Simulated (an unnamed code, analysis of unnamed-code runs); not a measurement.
**F_O in LaVO4 (I4_1/amd), charge +1**

Wanted: the geometry of F_O at charge +1 in LaVO4 (I4_1/amd), and the states that it brings. We take a cell of 48 host atoms with 1 O taken out and 1 F put in.

Main program and level: unnamed code; plane-wave PAW DFT, PBEsol; relaxation and single points of a defect supercell at fixed charge in a uniform background.

### 1. The structure

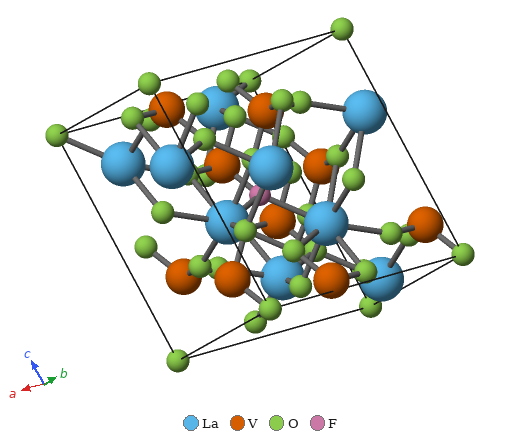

Start, viewed slightly off an axis; lanthanum blue, vanadium orange, oxygen green, fluorine pink. Bonds to atoms that aren't drawn are left out. Some periodic images of atoms are drawn too.

The cell holds 48 atoms: 8 La, 8 V, 31 O and 1 F. Cell: a = 9.865 Å, b = 9.865 Å, c = 10.510 Å, α = 57.8°, β = 57.8°, γ = 64.4°. It derives from LaVO4 (space group I4_1/amd). Nearest the centre at fractional (0.620, 0.298, 0.702): F39 at 0.00 Å, V11 at 1.71 Å, La3 at 2.46 Å, La8 at 2.53 Å, O44 at 2.64 Å, O26 at 2.87 Å, O23 at 2.87 Å, O20 at 2.89 Å. The cell carries charge +1.

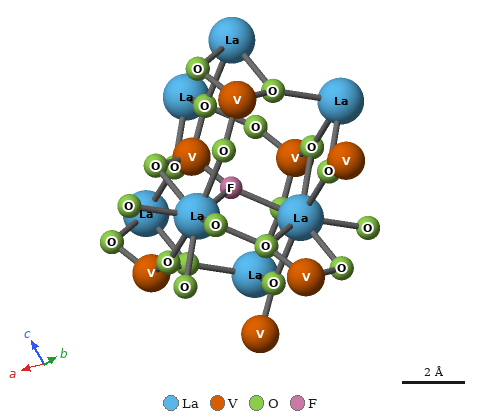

The atoms within 5 Å of the centre.

Known beforehand: the electronic dielectric constant, (3.93, 3.93, 4.89), and the static one, (10.91, 10.91, 15.55), from a response run on this crystal (DFPT, PBEsol) at that run's own cell.

The cell's shortest repeat is 9.9 Å.

### 2. Relaxing the atoms, PBEsol

Each atom starts 0.05 Å or so off its site in a random direction: a symmetric start keeps its symmetry, and would miss off-centre moves and Jahn–Teller distortions. Forces are taken at the zone centre alone. The cell holds 1 electron fewer than the neutral one, with a uniform background that keeps it neutral on the whole.

Input file qp1.relax_smeared/input.yaml:

```yaml
crystal:
  lattice:
    - [0.0, 7.43200125, 6.48783084]
    - [7.43200125, 0.0, 6.48783084]
    - [7.43200125, 7.43200125, 0.0]
  atoms:
    - { symbol: La, position: [0.0, 0.0, 0.0] }
    - { symbol: La, position: [0.25, 0.25, 0.25] }
    - { symbol: La, position: [0.5, 0.5, 0.5] }
    - { symbol: La, position: [0.75, 0.75, 0.75] }
    - { symbol: La, position: [0.125, 0.625, 0.875] }
    - { symbol: La, position: [0.375, 0.875, 0.125] }
    - { symbol: La, position: [0.625, 0.125, 0.375] }
    - { symbol: La, position: [0.875, 0.375, 0.625] }
    - { symbol: V, position: [0.125, 0.625, 0.375] }
    - { symbol: V, position: [0.375, 0.875, 0.625] }
    - { symbol: V, position: [0.625, 0.125, 0.875] }
    - { symbol: V, position: [0.875, 0.375, 0.125] }
    - { symbol: V, position: [0.0, 0.0, 0.5] }
    - { symbol: V, position: [0.25, 0.25, 0.75] }
    - { symbol: V, position: [0.5, 0.5, 0.0] }
    - { symbol: V, position: [0.75, 0.75, 0.25] }
    - { symbol: O, position: [0.00474903, 0.82726097, 0.67273903] }
    - { symbol: O, position: [0.25474903, 0.07726097, 0.92273903] }
    - { symbol: O, position: [0.50474903, 0.32726097, 0.17273903] }
    - { symbol: O, position: [0.75474903, 0.57726097, 0.42273903] }
    - { symbol: O, position: [0.12974903, 0.45226097, 0.37025097] }
    - { symbol: O, position: [0.37974903, 0.70226097, 0.62025097] }
    - { symbol: O, position: [0.62974903, 0.95226097, 0.87025097] }
    - { symbol: O, position: [0.87974903, 0.20226097, 0.12025097] }
    - { symbol: O, position: [0.20226097, 0.87974903, 0.79773903] }
    - { symbol: O, position: [0.45226097, 0.12974903, 0.04773903] }
    - { symbol: O, position: [0.70226097, 0.37974903, 0.29773903] }
    - { symbol: O, position: [0.95226097, 0.62974903, 0.54773903] }
    - { symbol: O, position: [0.07726097, 0.25474903, 0.74525097] }
    - { symbol: O, position: [0.32726097, 0.50474903, 0.99525097] }
    - { symbol: O, position: [0.57726097, 0.75474903, 0.24525097] }
    - { symbol: O, position: [0.82726097, 0.00474903, 0.49525097] }
    - { symbol: O, position: [0.24525097, 0.42273903, 0.75474903] }
    - { symbol: O, position: [0.49525097, 0.67273903, 0.00474903] }
    - { symbol: O, position: [0.74525097, 0.92273903, 0.25474903] }
    - { symbol: O, position: [0.99525097, 0.17273903, 0.50474903] }
    - { symbol: O, position: [0.12025097, 0.79773903, 0.20226097] }
    - { symbol: O, position: [0.37025097, 0.04773903, 0.45226097] }
    - { symbol: O, position: [0.62025097, 0.29773903, 0.70226097] }
    - { symbol: O, position: [0.87025097, 0.54773903, 0.95226097] }
    - { symbol: O, position: [0.04773903, 0.37025097, 0.12974903] }
    - { symbol: O, position: [0.29773903, 0.62025097, 0.37974903] }
    - { symbol: O, position: [0.54773903, 0.87025097, 0.62974903] }
    - { symbol: O, position: [0.79773903, 0.12025097, 0.87974903] }
    - { symbol: O, position: [0.17273903, 0.99525097, 0.32726097] }
    - { symbol: O, position: [0.42273903, 0.24525097, 0.57726097] }
    - { symbol: O, position: [0.67273903, 0.49525097, 0.82726097] }
    - { symbol: O, position: [0.92273903, 0.74525097, 0.07726097] }
  supercell: [1, 1, 1]
  defects: [{ substitution: { at: 38, symbol: F } }]
total_charge: 1
basis:
  ecutwfc: 420
  xc_grid: 2
hamiltonian:
  xc: pbesol
kpoints:
  mp_grid: { grid: [1, 1, 1] }
scf:
  occupations: { method: fermi_dirac, width: 0.01 }
  max_iter: 100
output:
  forces: true
  charged_corrections:
    epsilon: [3.93, 3.93, 4.89]
    static_epsilon: [10.91, 10.91, 15.55]
relax:
  f_tol: 0.01
  max_steps: 80
  random_displacement: { amplitude: 0.05, seed: 8159 }
checkpoint:
  write: "../qp1.relax_smeared.run"
  compress: false
  write_wavefunctions: true
  write_every: 100000
```

Command:

```
$ dft run input.yaml --threads 4 --pin off --max-ram 7536MiB --backend cpu --events-out ev --progress --plain --runs-dir out
```

Numbers of over 12 decimals in the logs are rounded to 6 here.

The program printed:

```text
[... repeated set-up lines and file paths are left out, and long positions are rounded to six places ...]
Engine: dft, aarch64-unknown-linux-gnu
Pseudopotentials: kind: paw
Pseudopotential: La, paw, valence charge 11, recommended cutoff 420 eV (normal), La.paw
Pseudopotential: V, paw, valence charge 13, recommended cutoff 420 eV (normal), V.paw
Pseudopotential: O, paw, valence charge 6, recommended cutoff 420 eV (normal), O.paw
Pseudopotential: F, paw, valence charge 7, recommended cutoff 420 eV (normal), F.paw
Functional definition: PBEsol
  exchange = pbesol_x
  correlation = pbesol_c
Crystal: 48 atoms, lattice volume = 716.706 Å³
Basis set: ecut = 420 eV, 14005 PW (Γ), exchange–correlation on 144×144×144 points (8 copies of the dense FFT grid, shifted against one another)
Bands: 240, of which v1, the nominal top of the filled ones, is band 192 counted from 1 (191 counted from 0)
Symmetry: 1 space group operations
k-points: 1
Non-local potential: La, projectors of the file, l = 0: 3, l = 1: 2, l = 2: 2, l = 3: 3
Non-local potential: V, projectors of the file, l = 0: 3, l = 1: 2, l = 2: 3, l = 3: 1
Non-local potential: O, projectors of the file, l = 0: 2, l = 1: 2, l = 2: 1
Non-local potential: F, projectors of the file, l = 0: 2, l = 1: 2, l = 2: 1
PAW form: soft (Blöchl's): semilocal exchange-correlation on the pseudo side does not see the compensation charge
PAW frozen core: La, regenerated for the run's functional, and the local potential with it (the file was generated under x = pbe(κ = 0.804, μ = 0.219515), c = pbe(β = 0.066725))
PAW frozen core: V, regenerated for the run's functional, and the local potential with it (the file was generated under x = pbe(κ = 0.804, μ = 0.219515), c = pbe(β = 0.066725))
PAW frozen core: O, regenerated for the run's functional, and the local potential with it (the file was generated under x = pbe(κ = 0.804, μ = 0.219515), c = pbe(β = 0.066725))
PAW frozen core: F, regenerated for the run's functional, and the local potential with it (the file was generated under x = pbe(κ = 0.804, μ = 0.219515), c = pbe(β = 0.066725))
PAW one-centre angular grid: La, 590 points (default); XC on 64 Gauss nodes
PAW one-centre angular grid: V, 590 points (default); XC on 64 Gauss nodes
PAW one-centre angular grid: O, 110 points (default); XC on 64 Gauss nodes
PAW one-centre angular grid: F, 110 points (default); XC on 64 Gauss nodes
Initial density: superposition of atomic densities (neutral atoms scaled as one to the charged cell's electrons: chi_scale 0, normalization atom), corrected by the library's trained network
Initial wavefunctions: pseudopotential atomic-orbital guess
Functional: x = pbesol(κ = 0.804, μ = 0.123457), c = pbesol(β = 0.046)
SCF iter   1: F=—  HF=-90632.590829 eV  |F-HF|=—  |Δ(HF+E_count)|=         —  Δρ=1.88e-2  dr2=3.09e0  ethr=1.77e-3  ⟨swp⟩=5.0  Hψ=846  notcnv=0  defer=26
preconditioner: auto → Resta (q_TF=auto, 2.459 Å⁻¹)  ε∞=5.7  [insulator: Δε(μ)=2.440 eV  Ē_g=11.152 eV  σ=0.010 eV  W_gap=1.00  n_scr=164 (ndim 8)  ℏωp=24.2 eV  f_vac=0.097  D(μ)=0.00/eV (n_scr^D=0)  ε∞_Penn≈5.7]
SCF iter   2: F=—  HF=-90632.598341 eV  |F-HF|=—  |Δ(HF+E_count)|=   7.51e-3  Δρ=2.02e-2  dr2=3.17e0  ethr=8.04e-4  ⟨swp⟩=3.0  Hψ=375  notcnv=0  defer=44
SCF iter   3: F=—  HF=-90632.177590 eV  |F-HF|=—  |Δ(HF+E_count)|=   4.21e-1  Δρ=3.04e-3  dr2=6.82e-2  ethr=8.04e-4  ⟨swp⟩=3.0  Hψ=292  notcnv=0  defer=44
SCF iter   4: F=—  HF=-90632.170599 eV  |F-HF|=—  |Δ(HF+E_count)|=   6.99e-3  Δρ=2.21e-3  dr2=4.47e-2  ethr=1.78e-5  ⟨swp⟩=3.0  Hψ=389  notcnv=0  defer=44
SCF iter   5: F=—  HF=-90632.165416 eV  |F-HF|=—  |Δ(HF+E_count)|=   5.18e-3  Δρ=8.12e-4  dr2=7.78e-3  ethr=1.16e-5  ⟨swp⟩=3.0  Hψ=449  notcnv=0  defer=44
SCF iter   6: F=—  HF=-90632.164208 eV  |F-HF|=—  |Δ(HF+E_count)|=   1.21e-3  Δρ=4.74e-4  dr2=2.35e-3  ethr=2.03e-6  ⟨swp⟩=2.0  Hψ=384  notcnv=0  defer=44
SCF iter   7: F=—  HF=-90632.163475 eV  |F-HF|=—  |Δ(HF+E_count)|=   7.33e-4  Δρ=2.87e-4  dr2=8.23e-4  ethr=6.11e-7  ⟨swp⟩=2.0  Hψ=351  notcnv=0  defer=44
SCF iter   8: F=—  HF=-90632.163423 eV  |F-HF|=—  |Δ(HF+E_count)|=   5.17e-5  Δρ=1.81e-4  dr2=2.71e-4  ethr=2.14e-7  ⟨swp⟩=2.0  Hψ=384  notcnv=0  defer=44
SCF iter   9: F=—  HF=-90632.163426 eV  |F-HF|=—  |Δ(HF+E_count)|=   3.05e-6  Δρ=9.84e-5  dr2=8.72e-5  ethr=7.05e-8  ⟨swp⟩=2.0  Hψ=280  notcnv=0  defer=44
SCF iter  10: F=—  HF=-90632.163432 eV  |F-HF|=—  |Δ(HF+E_count)|=   5.56e-6  Δρ=4.93e-5  dr2=2.24e-5  ethr=2.27e-8  ⟨swp⟩=2.0  Hψ=335  notcnv=0  defer=44
SCF iter  11: F=—  HF=-90632.163434 eV  |F-HF|=—  |Δ(HF+E_count)|=   2.04e-6  Δρ=3.42e-5  dr2=9.40e-6  ethr=5.83e-9  ⟨swp⟩=2.0  Hψ=355  notcnv=0  defer=44
SCF iter  12: F=-90632.163434 eV  HF=-90632.163434 eV  |F-HF|=6.97e-7  |Δ(HF+E_count)|=   3.28e-7  Δρ=1.14e-5  dr2=1.16e-6  ethr=6.51e-10  ⟨swp⟩=3.0  Hψ=893  notcnv=0
SCF 1 converged in 12 iterations: F = -90632.163434 eV  dr2 = 1.16e-6
  greatest PAW one-centre occupation: 1.000 electrons in one spin orbital (limit 2), on the V atom at site 15 (counted from 0), in its partial waves of l = 0
relax step   1: F+E_penalty+E_count = -90632.16343427 eV  Δ(F+E_penalty+E_count) = +0.000e0 eV  max|allowed force component| = 3.409e0 eV/Å  Δτ_max = 0.0000 Å  (12 SCF iters, dr2 threshold 2.50e-6 eV, accepted)
[... the SCF cycles and remarks between the steps are left out from here to the last step ...]
relax step   2: F+E_penalty+E_count = -90633.32180511 eV  Δ(F+E_penalty+E_count) = -1.158e0 eV  max|allowed force component| = 1.679e0 eV/Å  Δτ_max = 0.1949 Å  (8 SCF iters, dr2 threshold 1.00e-4 eV, accepted)
relax step   3: F+E_penalty+E_count = -90633.67232729 eV  Δ(F+E_penalty+E_count) = -3.505e-1 eV  max|allowed force component| = 4.200e-1 eV/Å  Δτ_max = 0.2000 Å  (8 SCF iters, dr2 threshold 1.00e-4 eV, accepted)
relax step   4: F+E_penalty+E_count = -90633.71387220 eV  Δ(F+E_penalty+E_count) = -4.154e-2 eV  max|allowed force component| = 4.065e-1 eV/Å  Δτ_max = 0.1815 Å  (9 SCF iters, dr2 threshold 1.10e-5 eV, accepted)
relax step   5: F+E_penalty+E_count = -90633.72298575 eV  Δ(F+E_penalty+E_count) = -9.114e-3 eV  max|allowed force component| = 4.063e-1 eV/Å  Δτ_max = 0.1370 Å  (9 SCF iters, dr2 threshold 1.03e-5 eV, accepted)
relax step   6: F+E_penalty+E_count = -90633.67676426 eV  Δ(F+E_penalty+E_count) = +4.622e-2 eV  max|allowed force component| = 6.400e-1 eV/Å  Δτ_max = 0.1563 Å  (8 SCF iters, dr2 threshold 1.00e-4 eV, rejected (line search))
relax step   7: F+E_penalty+E_count = -90633.74610319 eV  Δ(F+E_penalty+E_count) = -2.312e-2 eV  max|allowed force component| = 1.672e-1 eV/Å  Δτ_max = 0.0759 Å  (12 SCF iters, accepted)
relax step   8: F+E_penalty+E_count = -90633.74962128 eV  Δ(F+E_penalty+E_count) = -3.518e-3 eV  max|allowed force component| = 2.947e-2 eV/Å  Δτ_max = 0.0171 Å  (7 SCF iters, dr2 threshold 4.74e-6 eV, accepted)
SCF iter   1: F=—  HF=-90633.750484 eV  |F-HF|=—  |Δ(HF+E_count)|=         —  Δρ=3.28e-4  dr2=5.73e-4  ethr=1.99e-6  ⟨swp⟩=5.0  Hψ=547  notcnv=0  defer=43
SCF iter   2: F=—  HF=-90633.750345 eV  |F-HF|=—  |Δ(HF+E_count)|=   1.40e-4  Δρ=2.37e-4  dr2=3.10e-4  ethr=1.49e-7  ⟨swp⟩=2.0  Hψ=464  notcnv=0  defer=43
SCF iter   3: F=—  HF=-90633.750300 eV  |F-HF|=—  |Δ(HF+E_count)|=   4.41e-5  Δρ=1.33e-4  dr2=1.17e-4  ethr=8.08e-8  ⟨swp⟩=2.0  Hψ=393  notcnv=0  defer=43
SCF iter   4: F=—  HF=-90633.750324 eV  |F-HF|=—  |Δ(HF+E_count)|=   2.35e-5  Δρ=6.66e-5  dr2=2.95e-5  ethr=3.04e-8  ⟨swp⟩=2.0  Hψ=252  notcnv=0  defer=43
SCF iter   5: F=—  HF=-90633.749838 eV  |F-HF|=—  |Δ(HF+E_count)|=   4.86e-4  Δρ=1.75e-5  dr2=2.63e-6  ethr=7.70e-9  ⟨swp⟩=2.0  Hψ=349  notcnv=0  defer=43
SCF iter   6: F=—  HF=-90633.749839 eV  |F-HF|=—  |Δ(HF+E_count)|=   4.01e-7  Δρ=1.51e-5  dr2=1.97e-6  ethr=6.84e-10  ⟨swp⟩=2.0  Hψ=349  notcnv=0  defer=43
SCF iter   7: F=—  HF=-90633.749838 eV  |F-HF|=—  |Δ(HF+E_count)|=   1.43e-7  Δρ=4.05e-6  dr2=1.27e-7  ethr=5.14e-10  ⟨swp⟩=2.0  Hψ=259  notcnv=0  defer=43
SCF iter   8: F=-90633.749839 eV  HF=-90633.749839 eV  |F-HF|=1.08e-8  |Δ(HF+E_count)|=   7.48e-8  Δρ=2.24e-6  dr2=3.43e-8  ethr=2.60e-11  ⟨swp⟩=4.0  Hψ=774  notcnv=0
SCF 9 converged in 8 iterations: F = -90633.749839 eV  dr2 = 3.43e-8
relax step   9: F+E_penalty+E_count = -90633.74983855 eV  Δ(F+E_penalty+E_count) = -2.173e-4 eV  max|allowed force component| = 5.631e-3 eV/Å  Δτ_max = 0.0047 Å  (8 SCF iters, accepted)
NSCF: frozen V_eff on 1 k-points
the band table was solved once a step of the walk had ended and its energy, with any forces and stress, was formed, with the checks that follow a solve (1120 applications of the Hamiltonian). They found nothing against the state; [...]
SCF converged after 8 iterations
Free energy (F): -90633.749839 eV
Harris-Foulkes:  -90633.749839 eV  (|F-HF|=1.08e-8)
Internal energy: -90633.749839 eV  (E = F + TS)
E sigma→0 (E₀):  -90633.749839 eV
Fermi energy:    7.356738 eV
--- Per-component energies (eV) ---
  E_band       = -3020.632283
  E_kinetic    = 9828.431597
  E_local      = -29512.073469  (includes V_loc(G=0)·N_el)
  E_nonlocal   = 1954.945992
  E_hartree    = 11712.359967
  E_xc         = -4468.223592
  E_vxc        = -5479.599260  (∫ρ·V_xc dr)
  E_paw        = -56214.169935  (= ΣΔE_a)
  E_vpaw       = -3237.136751  (= ΣTr[D̂ρ^β])
  E_aug_tail   = 0.080237  (compensation charges beyond the density's cutoff)
  E_ewald      = -23938.790512
  E_core_change = 3.689876  (= ΣΔE_core)
  E_smearing   = -0.000000  (= −TS)
  E_closure    = -0.000000  (closes the sum)
  E_deformation_potential = 16.294332  (in the stress; not in F)
  Σ components = -90633.749839   (vs F -90633.749839, Δ=0.00e0)
--- Forces (eV/Å), atoms counted from 1 ---
  atom   1  La     0.00016210     0.00253430     0.00198604
  atom   2  La     0.00099142    -0.00034740     0.00050694
  atom   3  La     0.00013655    -0.00546505    -0.00088268
  [... 4 atoms left out ...]
  atom   8  La    -0.00026511     0.00373866     0.00563258
  [... 2 atoms left out ...]
  atom  11  V     -0.00020753     0.00476474    -0.00413286
  [... 8 atoms left out ...]
  atom  20  O     -0.00001488    -0.00072247     0.00078936
  [... 2 atoms left out ...]
  atom  23  O      0.00038969    -0.00240905     0.00496403
  [... 2 atoms left out ...]
  atom  26  O     -0.00058013    -0.00208108     0.00491867
  [... 9 atoms left out ...]
  atom  36  O      0.00189615    -0.00021988     0.00176143
  [... 2 atoms left out ...]
  atom  39  F      0.00019715    -0.00165564    -0.00441196
  [... 4 atoms left out ...]
  atom  44  O     -0.00022285     0.00064989     0.00059602
  [... 2 atoms left out ...]
  atom  47  O     -0.00207007    -0.00006811     0.00211067
  [... 1 atom left out ...]
  max |Σ_I F_I| component: 9.26e-5 eV/Å
--- Charged-cell corrections in eV (Makov–Payne, q = +1.000 e, ε = [10.910, 10.910, 15.550]) ---
  F (periodic)     = -90633.749839  (uncorrected; the corrections below are reported, never added to it)
  E_corr1          = +0.189267  (monopole, q²α_M/2ε̄L, of the cell on which ε is isotropic)
  F Makov-Payne    = -90633.560572  (F + E_corr1; no measured alignment; for a localised charge, not one spread in a band: unchecked)
  no potential alignment in this run, which stands beside a crystal: run the host's input off dft write-host-input, and read the two finished runs by dft place-levels (neither reads a slab, a wire or a sheet, whose cell leaves a vacuum)
--- Band table (eV) ---
  k-point 0: bands = ["-58.0506", "-57.3598", "-57.1561", "-57.1222", [... 232 left out ...] "11.5305", "11.5524", "11.5560", "11.5581"]
--- Relaxed structure (9 steps of the walk, 8 accepted, 0 SCFs on fresh bases) ---
  F+E_penalty+E_count = -90633.74983855 eV   max|allowed force component| = 5.631e-3 eV/Å
  atoms:
    - { symbol: La, position: [0.002034, -0.000435, 0.000519] }
    - { symbol: La, position: [0.245977, 0.250741, 0.254514] }
    - { symbol: La, position: [0.494683, 0.509769, 0.490317] }
    [... 4 atoms left out ...]
    - { symbol: La, position: [0.881948, 0.379338, 0.620871] }
    [... 2 atoms left out ...]
    - { symbol: V, position: [0.624199, 0.116885, 0.883322] }
    [... 8 atoms left out ...]
    - { symbol: O, position: [0.751411, 0.575605, 0.424486] }
    [... 2 atoms left out ...]
    - { symbol: O, position: [0.633168, 0.948533, 0.876058] }
    [... 2 atoms left out ...]
    - { symbol: O, position: [0.457505, 0.124189, 0.051632] }
    [... 9 atoms left out ...]
    - { symbol: O, position: [0.990086, 0.173417, 0.509494] }
    [... 2 atoms left out ...]
    - { symbol: F, position: [0.616126, 0.300283, 0.699857] }
    [... 4 atoms left out ...]
    - { symbol: O, position: [0.794005, 0.119212, 0.881033] }
    [... 2 atoms left out ...]
    - { symbol: O, position: [0.672761, 0.490724, 0.826771] }
    [... 1 atom left out ...]
```

Run time: 41 s. Hardware: 4 threads of Arm Neoverse V2, shared host; peak memory 1 GiB.

The steps of the relaxation:

```
step  energy less that of the first step (eV)  largest force component (eV/Å)
   1                                   0.0000                          3.4092
   2                                  -1.1584                          1.6792
   3                                  -1.5089                          0.4200
   4                                  -1.5504                          0.4065
   5                                  -1.5596                          0.4063
   6                                  -1.5133                          0.6400
   7                                  -1.5827                          0.1672
   8                                  -1.5862                          0.0295
   9                                  -1.5864                          0.0056
```

Relaxation step 6 was tried and not accepted.

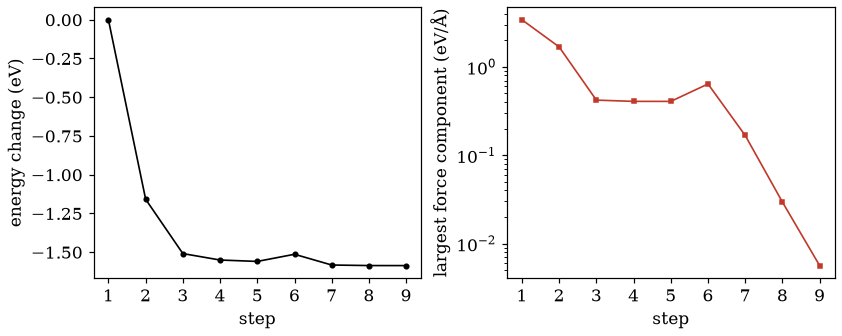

Energy and largest force along the relaxation.

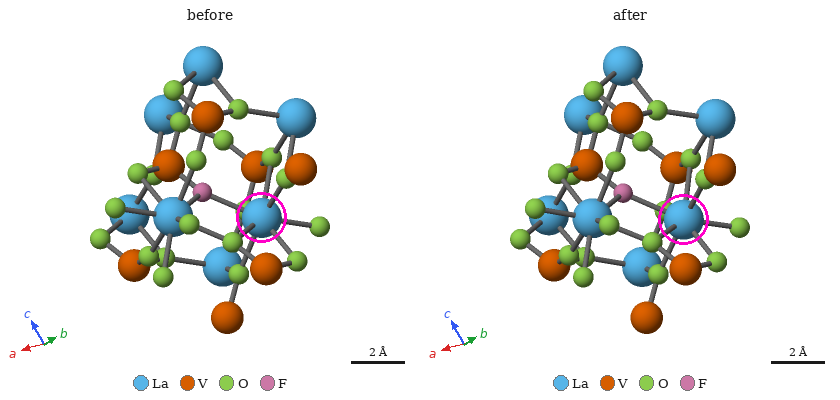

Before and after: the atoms that start within 5 Å of the centre. La3, which moves most, is ringed if it is among them.

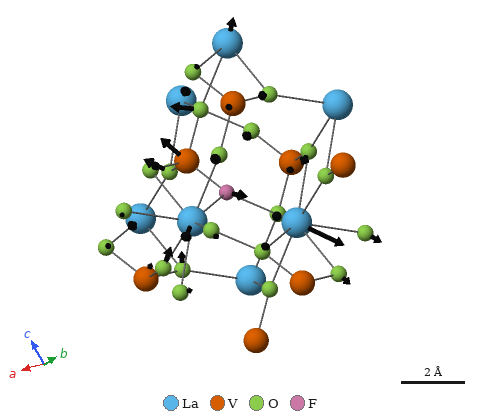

Displacements in the relaxation from the typed sites near the centre, exaggerated, the mean shift taken out; the longest in the cell stands for 0.12 Å.

The atoms that moved most (Å, from the sites as typed, ahead of the random displacement, the mean shift of all atoms taken out):

```
atom      dx      dy      dz  length
 La3   0.000  -0.111   0.032   0.116
 La8   0.000   0.022   0.077   0.080
 V11   0.000   0.056  -0.054   0.078
 O23   0.014   0.069   0.001   0.071
 O26  -0.013   0.068   0.001   0.070
 F39   0.000  -0.048  -0.007   0.048
 O36   0.039  -0.003  -0.026   0.047
 O47  -0.038  -0.003  -0.026   0.046
```

The largest force component ends at 0.0056 eV/Å, within the tolerance of 0.01 eV/Å. The energy fell by 1.59 eV, counted from the randomly displaced start.

Neighbours of F39 at the end:

```
atom  distance (Å)
 V11         1.822
 La3         2.525
 La8         2.633
 O44         2.669
 O20         2.860
 O23         2.912
 O26         2.912
 O33         3.112
 O46         3.113
 O36         3.161
 O47         3.161
```

(Part 1 of 2 ends here.)

[Logs are printed without paths, hosts, clocks, repeated set-up lines and the standing remarks that a program may print on its own settings, such as how far it seeks lower states.]

[Hosts, paths, dates, database ids (printed as entryN), source tags and the programs' standing remarks are cut or masked in the printed files.]

[A defect's name tells the site on which it was built; relaxed atoms can leave that site.]

[For some hosts the program warned that the k-mesh of the response run may be too coarse for force constants and the static dielectric constant; such warnings are not shown here.]
